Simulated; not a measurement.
# Ta on the Si site in SiC: how the atoms around it move

Ta on the Si site in SiC, a crystal with space group P6₃mc: charge state −1, in a supercell of 108 atoms. The atoms were relaxed with r²SCAN.

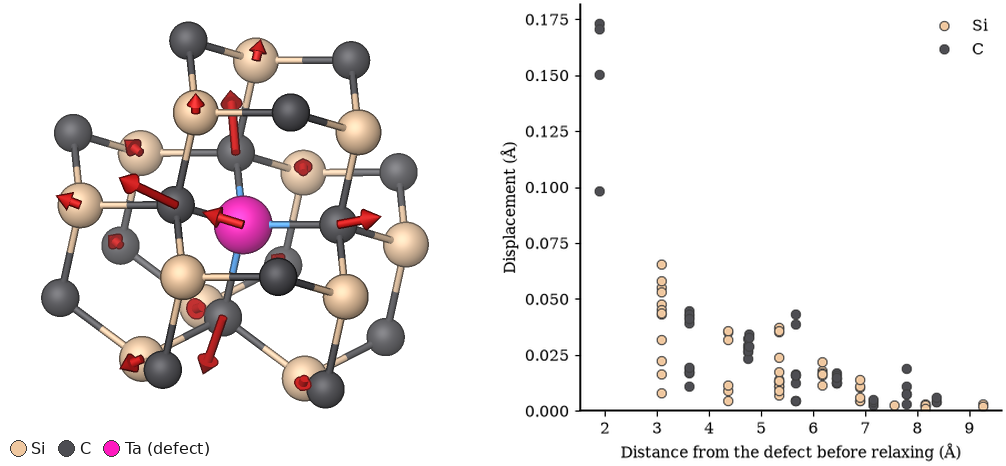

Left: the surroundings of the defect before relaxing, with arrows 9 times as long as the displacements. Right: how far each other atom moves.

The nearest neighbours of the Ta atom are four C. Their distance from it grows from 1.89 to 2.04 Å on average. The largest displacement of another atom is 0.17 Å; beyond 4.6 Å, half the shortest distance between a defect and its periodic image, no atom moves by more than 0.05 Å.

Measured cost: 4.9 min on 4 threads of Arm Neoverse V1, shared host (relaxation of atoms, r2SCAN, TaSi53C54, 108 atoms, charge -1, k-mesh 1×1×1, cutoff 500 eV).
